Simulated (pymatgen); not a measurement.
# Replacing Cl by I in BaCl₂O₈: what the powder lines tell

BaCl₂O₈ in the orthorhombic space group Fddd, with a = 7.286 Å, b = 11.688 Å and c = 14.304 Å. Kinematic patterns for Cu Kα radiation (1.5418 Å), with 5 %, 10 % and 40 % of the Cl atoms replaced at random by I. Each pattern is scaled to its strongest line.

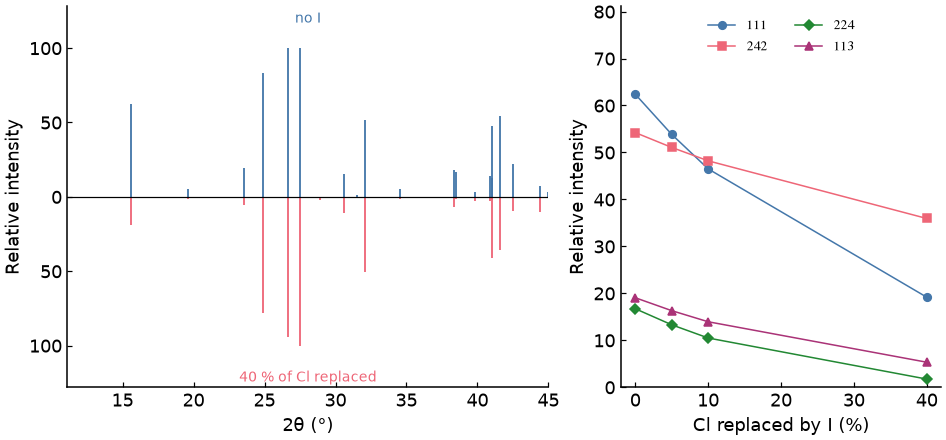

(111) at 15.61° changes most, from 62 % of the strongest line to 19 %. I has 53 electrons, Cl 17, so the site scatters X-rays more strongly, and lines in which it adds to or cancels the other atoms grow or fade. The cell was kept fixed, so the lines stay where they are; in a real solid solution the lattice constants would change too and shift them.

Unless a measurement is named, the values are calculated.

What the underlying runs cost (pymatgen, X-ray powder pattern, BaCl2O8): 2 runs, 1.2 s each, on 1 thread of Arm Neoverse V2, shared host.
